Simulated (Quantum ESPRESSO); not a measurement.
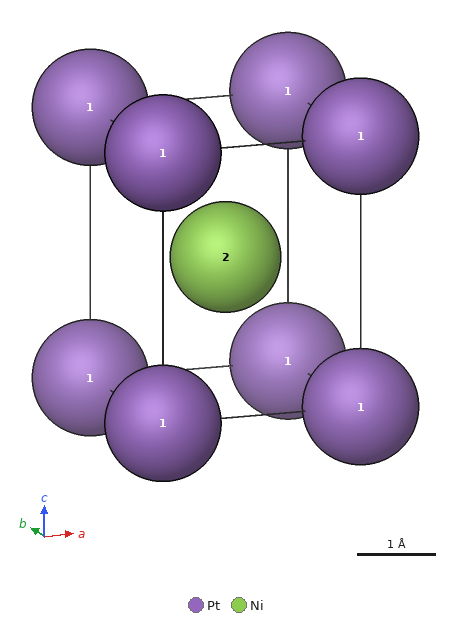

Figure 1. The structure as given in the input (spheres-only view of the cell of the calculation, seen slightly off an axis; atoms are numbered from 1 in the order of the input).

NiPt: relaxation of cell and atoms (part 1 of 3)

- system: NiPt (P4/mmm, 2 atoms in the cell)
- method: Kohn-Sham DFT of a periodic cell, LDA, PseudoDojo 0.4.1 SR LDA standard, spin-polarised (Quantum ESPRESSO 7.5)

The structure derives from a Materials Project entry.

Input file
```
&CONTROL
  calculation = 'vc-relax'
  prefix = 'pwscf'
  outdir = './tmp'
  pseudo_dir = './pseudo'
  tprnfor = .true.
  tstress = .true.
  disk_io = 'low'
  nstep = 40
  forc_conv_thr = 0.0004
  etot_conv_thr = 1d-05
/
&SYSTEM
  ibrav = 0
  A = 2.70993979
  nat = 2
  ntyp = 2
  ecutwfc = 98
  nbnd = 29
  occupations = 'smearing'
  smearing = 'fd'
  degauss = 0.00367493
  nspin = 2
  starting_magnetization(1) = 0
  starting_magnetization(2) = 0.0556
/
&ELECTRONS
  conv_thr = 4d-10
  electron_maxstep = 120
  mixing_beta = 0.3
/
&IONS
  ion_dynamics = 'bfgs'
/
&CELL
  cell_dynamics = 'bfgs'
  press = 0
  press_conv_thr = 0.3
/
ATOMIC_SPECIES
Pt   195.0840 Pt.upf
Ni    58.6934 Ni.upf
CELL_PARAMETERS alat
   1.0000000015    0.0000000000    0.0000000000
   0.0000000000    1.0000000015    0.0000000000
   0.0000000000    0.0000000000    1.3204426213
ATOMIC_POSITIONS alat
Pt     0.0000000000    0.0000000000    0.0000000000
Ni     0.5000000008    0.5000000008    0.6602213107
K_POINTS automatic
7 7 6 0 0 0
```

Hardware: 1 thread of Intel Xeon (Granite Rapids), 64 GiB of memory available, shared host.

Command:
```bash
OMP_NUM_THREADS=1 pw.x -in pw.in > pw.out
```

Output
```
This program is part of the open-source Quantum ESPRESSO suite
     for quantum simulation of materials; please cite
         "P. Giannozzi et al., J. Phys.:Condens. Matter 21 395502 (2009);
         "P. Giannozzi et al., J. Phys.:Condens. Matter 29 465901 (2017);
         "P. Giannozzi et al., J. Chem. Phys. 152 154105 (2020);
          URL
     in publications or presentations arising from this work. More details at

     Message from routine setup:
     using ibrav=0 with symmetry is DISCOURAGED, use correct ibrav instead

     G-vector sticks info
     --------------------
     sticks:   dense  smooth     PW     G-vecs:    dense   smooth      PW
     Sum         821     821    241                23207    23207    3727

     Using Slab Decomposition

     bravais-lattice index     =            0
     lattice parameter (alat)  =       5.1210  a.u.
     unit-cell volume          =     177.3352 (a.u.)^3
     number of atoms/cell      =            2
     number of atomic types    =            2
     number of electrons       =        36.00
     number of Kohn-Sham states=           29
     kinetic-energy cutoff     =      98.0000  Ry
     charge density cutoff     =     392.0000  Ry
     scf convergence threshold =      4.0E-10
     mixing beta               =       0.3000
     number of iterations used =            8  plain     mixing
     energy convergence thresh.=      1.0E-05
     force convergence thresh. =      4.0E-04
     press convergence thresh. =      3.0E-01
     Exchange-correlation= SLA  PW   NOGX NOGC
                           (   1   4   0   0   0   0   0)
     nstep                     =           40

     celldm(1)=   5.121044  celldm(2)=   0.000000  celldm(3)=   0.000000
     celldm(4)=   0.000000  celldm(5)=   0.000000  celldm(6)=   0.000000

     crystal axes: (cart. coord. in units of alat)
               a(1) = (   1.000000   0.000000   0.000000 )
               a(2) = (   0.000000   1.000000   0.000000 )
               a(3) = (   0.000000   0.000000   1.320443 )

     reciprocal axes: (cart. coord. in units 2 pi/alat)
               b(1) = (  1.000000  0.000000  0.000000 )
               b(2) = (  0.000000  1.000000  0.000000 )
               b(3) = (  0.000000  0.000000  0.757322 )

     PseudoPot. # 1 for Pt read from file:
     Pt.upf
     Pseudo is Norm-conserving + core correction, Zval = 18.0
     Generated using ONCVPSP code by D. R. Hamann
     Using radial grid of 1340 points,  8 beta functions with:
                l(1) =   0
                l(2) =   0
                l(3) =   1
                l(4) =   1
                l(5) =   2
                l(6) =   2
                l(7) =   3
                l(8) =   3

     PseudoPot. # 2 for Ni read from file:
     Ni.upf
     Pseudo is Norm-conserving + core correction, Zval = 18.0
     Generated using ONCVPSP code by D. R. Hamann
     Using radial grid of 1340 points,  6 beta functions with:
                l(1) =   0
                l(2) =   0
                l(3) =   1
                l(4) =   1
                l(5) =   2
                l(6) =   2

     atomic species   valence    mass     pseudopotential
     Pt               18.00   195.08400     Pt( 1.00)
     Ni               18.00    58.69340     Ni( 1.00)

     Starting magnetic structure
     atomic species   magnetization
     Pt              0.000
     Ni              0.056

     16 Sym. Ops., with inversion, found

   Cartesian axes

     site n.     atom                  positions (alat units)
         1        Pt     tau(   1) = (   0.0000000   0.0000000   0.0000000  )
         2        Ni     tau(   2) = (   0.5000000   0.5000000   0.6602213  )

     number of k points=    40  Fermi-Dirac smearing, width (Ry)=  0.0037
                       cart. coord. in units 2pi/alat
        k(    1) = (   0.0000000   0.0000000   0.0000000), wk =   0.0034014
        k(    2) = (   0.0000000   0.0000000   0.1262203), wk =   0.0068027
        k(    3) = (   0.0000000   0.0000000   0.2524406), wk =   0.0068027
        k(    4) = (   0.0000000   0.0000000  -0.3786609), wk =   0.0034014
        k(    5) = (   0.0000000   0.1428571   0.0000000), wk =   0.0136054
        k(    6) = (   0.0000000   0.1428571   0.1262203), wk =   0.0272109
        k(    7) = (   0.0000000   0.1428571   0.2524406), wk =   0.0272109
        k(    8) = (   0.0000000   0.1428571  -0.3786609), wk =   0.0136054
        k(    9) = (   0.0000000   0.2857143   0.0000000), wk =   0.0136054
        k(   10) = (   0.0000000   0.2857143   0.1262203), wk =   0.0272109
        k(   11) = (   0.0000000   0.2857143   0.2524406), wk =   0.0272109
        k(   12) = (   0.0000000   0.2857143  -0.3786609), wk =   0.0136054
        k(   13) = (   0.0000000   0.4285714   0.0000000), wk =   0.0136054
        k(   14) = (   0.0000000   0.4285714   0.1262203), wk =   0.0272109
        k(   15) = (   0.0000000   0.4285714   0.2524406), wk =   0.0272109
        k(   16) = (   0.0000000   0.4285714  -0.3786609), wk =   0.0136054
        k(   17) = (   0.1428571   0.1428571   0.0000000), wk =   0.0136054
        k(   18) = (   0.1428571   0.1428571   0.1262203), wk =   0.0272109
        k(   19) = (   0.1428571   0.1428571   0.2524406), wk =   0.0272109
        k(   20) = (   0.1428571   0.1428571  -0.3786609), wk =   0.0136054
        k(   21) = (   0.1428571   0.2857143   0.0000000), wk =   0.0272109
        k(   22) = (   0.1428571   0.2857143   0.1262203), wk =   0.0544218
        k(   23) = (   0.1428571   0.2857143   0.2524406), wk =   0.0544218
        k(   24) = (   0.1428571   0.2857143  -0.3786609), wk =   0.0272109
        k(   25) = (   0.1428571   0.4285714   0.0000000), wk =   0.0272109
        k(   26) = (   0.1428571   0.4285714   0.1262203), wk =   0.0544218
        k(   27) = (   0.1428571   0.4285714   0.2524406), wk =   0.0544218
        k(   28) = (   0.1428571   0.4285714  -0.3786609), wk =   0.0272109
        k(   29) = (   0.2857143   0.2857143   0.0000000), wk =   0.0136054
        k(   30) = (   0.2857143   0.2857143   0.1262203), wk =   0.0272109
        k(   31) = (   0.2857143   0.2857143   0.2524406), wk =   0.0272109
        k(   32) = (   0.2857143   0.2857143  -0.3786609), wk =   0.0136054
        k(   33) = (   0.2857143   0.4285714   0.0000000), wk =   0.0272109
        k(   34) = (   0.2857143   0.4285714   0.1262203), wk =   0.0544218
        k(   35) = (   0.2857143   0.4285714   0.2524406), wk =   0.0544218
        k(   36) = (   0.2857143   0.4285714  -0.3786609), wk =   0.0272109
        k(   37) = (   0.4285714   0.4285714   0.0000000), wk =   0.0136054
        k(   38) = (   0.4285714   0.4285714   0.1262203), wk =   0.0272109
        k(   39) = (   0.4285714   0.4285714   0.2524406), wk =   0.0272109
        k(   40) = (   0.4285714   0.4285714  -0.3786609), wk =   0.0136054

     Dense  grid:    23207 G-vectors     FFT dimensions: (  36,  36,  45)

     Generating pointlists ...
     new r_m :   0.3991 (alat units)  2.0436 (a.u.) for type    1
     new r_m :   0.3991 (alat units)  2.0436 (a.u.) for type    2

     Initial potential from superposition of free atoms

     starting charge      35.9997, renormalised to      36.0000
     Starting wfcs are   20 randomized atomic wfcs +    9 random wfcs

     Self-consistent Calculation

     iteration #  1     ecut=    98.00 Ry     beta= 0.30
     Davidson diagonalization with overlap
     ethr =  1.00E-02,  avg # of iterations =  4.4

     total energy              =    -596.10088601 Ry
     estimated scf accuracy    <       1.76319105 Ry

     total magnetization       =     0.21 Bohr mag/cell
     absolute magnetization    =     0.24 Bohr mag/cell

     iteration #  2     ecut=    98.00 Ry     beta= 0.30
     Davidson diagonalization with overlap
     ethr =  4.90E-03,  avg # of iterations =  1.5

     total energy              =    -596.30791499 Ry
     estimated scf accuracy    <       4.56453953 Ry

     total magnetization       =     1.20 Bohr mag/cell
     absolute magnetization    =     1.23 Bohr mag/cell

     iteration #  3     ecut=    98.00 Ry     beta= 0.30
     Davidson diagonalization with overlap
     ethr =  4.90E-03,  avg # of iterations =  1.1

     total energy              =    -596.71406482 Ry
     estimated scf accuracy    <       0.00955343 Ry

     total magnetization       =     0.85 Bohr mag/cell
     absolute magnetization    =     0.87 Bohr mag/cell

     iteration #  4     ecut=    98.00 Ry     beta= 0.30
     Davidson diagonalization with overlap
     ethr =  2.65E-05,  avg # of iterations =  2.8

     total energy              =    -596.71550456 Ry
     estimated scf accuracy    <       0.00288037 Ry

     total magnetization       =     0.89 Bohr mag/cell
     absolute magnetization    =     0.91 Bohr mag/cell

     iteration #  5     ecut=    98.00 Ry     beta= 0.30
     Davidson diagonalization with overlap
     ethr =  8.00E-06,  avg # of iterations =  1.6

     total energy              =    -596.71578597 Ry
     estimated scf accuracy    <       0.00047845 Ry

     total magnetization       =     0.91 Bohr mag/cell
     absolute magnetization    =     0.95 Bohr mag/cell

     iteration #  6     ecut=    98.00 Ry     beta= 0.30
     Davidson diagonalization with overlap
     ethr =  1.33E-06,  avg # of iterations =  1.8

     total energy              =    -596.71584638 Ry
     estimated scf accuracy    <       0.00004831 Ry

     total magnetization       =     0.93 Bohr mag/cell
     absolute magnetization    =     0.97 Bohr mag/cell

     iteration #  7     ecut=    98.00 Ry     beta= 0.30
     Davidson diagonalization with overlap
     ethr =  1.34E-07,  avg # of iterations =  1.6

     total energy              =    -596.71586207 Ry
     estimated scf accuracy    <       0.00001586 Ry

     total magnetization       =     0.94 Bohr mag/cell
     absolute magnetization    =     0.99 Bohr mag/cell

     iteration #  8     ecut=    98.00 Ry     beta= 0.30
     Davidson diagonalization with overlap
     ethr =  4.41E-08,  avg # of iterations =  1.1

     total energy              =    -596.71586686 Ry
     estimated scf accuracy    <       0.00000502 Ry

     total magnetization       =     0.95 Bohr mag/cell
     absolute magnetization    =     1.00 Bohr mag/cell

     iteration #  9     ecut=    98.00 Ry     beta= 0.30
     Davidson diagonalization with overlap
     ethr =  1.39E-08,  avg # of iterations =  1.3

     total energy              =    -596.71586924 Ry
     estimated scf accuracy    <       0.00000181 Ry

     total magnetization       =     0.95 Bohr mag/cell
     absolute magnetization    =     1.00 Bohr mag/cell

     iteration # 10     ecut=    98.00 Ry     beta= 0.30
     Davidson diagonalization with overlap
     ethr =  5.02E-09,  avg # of iterations =  1.8

     total energy              =    -596.71586975 Ry
     estimated scf accuracy    <       0.00000226 Ry

     total magnetization       =     0.96 Bohr mag/cell
     absolute magnetization    =     1.01 Bohr mag/cell

[... 77 further cycles ...]
     iteration #  9     ecut=    98.00 Ry     beta= 0.30
     Davidson diagonalization with overlap
     ethr =  1.64E-07,  avg # of iterations =  1.0

     total energy              =    -596.71999224 Ry
     estimated scf accuracy    <       0.00003597 Ry

     total magnetization       =     0.83 Bohr mag/cell
     absolute magnetization    =     0.88 Bohr mag/cell

     iteration # 10     ecut=    98.00 Ry     beta= 0.30
     Davidson diagonalization with overlap
     ethr =  9.99E-08,  avg # of iterations =  1.5

     total energy              =    -596.72001847 Ry
     estimated scf accuracy    <       0.00001056 Ry

     total magnetization       =     0.87 Bohr mag/cell
     absolute magnetization    =     0.91 Bohr mag/cell

     iteration # 11     ecut=    98.00 Ry     beta= 0.30
     Davidson diagonalization with overlap
     ethr =  2.93E-08,  avg # of iterations =  1.0

     total energy              =    -596.72001134 Ry
     estimated scf accuracy    <       0.00000330 Ry

     total magnetization       =     0.87 Bohr mag/cell
     absolute magnetization    =     0.91 Bohr mag/cell

     iteration # 12     ecut=    98.00 Ry     beta= 0.30
     Davidson diagonalization with overlap
     ethr =  9.16E-09,  avg # of iterations =  2.0

     total energy              =    -596.72001773 Ry
     estimated scf accuracy    <       0.00000080 Ry

     total magnetization       =     0.89 Bohr mag/cell
     absolute magnetization    =     0.93 Bohr mag/cell

     iteration # 13     ecut=    98.00 Ry     beta= 0.30
     Davidson diagonalization with overlap
     ethr =  2.22E-09,  avg # of iterations =  2.0

     total energy              =    -596.72001982 Ry
     estimated scf accuracy    <       0.00000007 Ry

     total magnetization       =     0.88 Bohr mag/cell
     absolute magnetization    =     0.92 Bohr mag/cell

     iteration # 14     ecut=    98.00 Ry     beta= 0.30
     Davidson diagonalization with overlap
     ethr =  1.86E-10,  avg # of iterations =  2.0

     total energy              =    -596.72002010 Ry
     estimated scf accuracy    <       0.00000002 Ry

     total magnetization       =     0.88 Bohr mag/cell
     absolute magnetization    =     0.93 Bohr mag/cell

     iteration # 15     ecut=    98.00 Ry     beta= 0.30
     Davidson diagonalization with overlap
     ethr =  5.28E-11,  avg # of iterations =  1.9

     total energy              =    -596.72002013 Ry
     estimated scf accuracy    <          9.8E-10 Ry

     total magnetization       =     0.88 Bohr mag/cell
     absolute magnetization    =     0.92 Bohr mag/cell

     iteration # 16     ecut=    98.00 Ry     beta= 0.30
     Davidson diagonalization with overlap
     ethr =  2.72E-12,  avg # of iterations =  1.2

     total energy              =    -596.72002013 Ry
     estimated scf accuracy    <          1.1E-10 Ry

     total magnetization       =     0.88 Bohr mag/cell
     absolute magnetization    =     0.92 Bohr mag/cell

     iteration # 17     ecut=    98.00 Ry     beta= 0.30
     Davidson diagonalization with overlap
     ethr =  3.06E-13,  avg # of iterations =  2.0

     total energy              =    -596.72002013 Ry
     estimated scf accuracy    <          2.3E-11 Ry

     total magnetization       =     0.88 Bohr mag/cell
     absolute magnetization    =     0.92 Bohr mag/cell

     iteration # 18     ecut=    98.00 Ry     beta= 0.30
     Davidson diagonalization with overlap
     ethr =  1.00E-13,  avg # of iterations =  1.7

     Magnetic moment per site  (integrated on atomic sphere of radius R)
     atom   1 (R=0.391)  charge= 15.4357  magn=  0.2991
     atom   2 (R=0.391)  charge= 16.9176  magn=  0.5941

     End of self-consistent calculation

 ------ SPIN UP ------------

          k = 0.0000 0.0000 0.0000 (  2773 PWs)   bands (ev):

   -80.4663 -76.8532 -41.3465 -41.2483 -41.2483 -30.8595 -30.7533 -30.7533
    11.9235  15.5230  15.6319  18.9339  18.9339  19.7815  20.5478  21.0135
    22.0337  22.1815  22.1815  24.7964  33.1090  34.3243  34.3243  40.1769
    42.0267  42.8410  44.6854  44.6854  46.2504

          k = 0.0000 0.0000 0.1265 (  2753 PWs)   bands (ev):
```

Cost: the LDA cell relaxation behind this (2 atoms in its input) took 6.4 min of wall time on one thread of Intel Xeon 6975P-C (Granite Rapids). The machine was shared with other jobs.
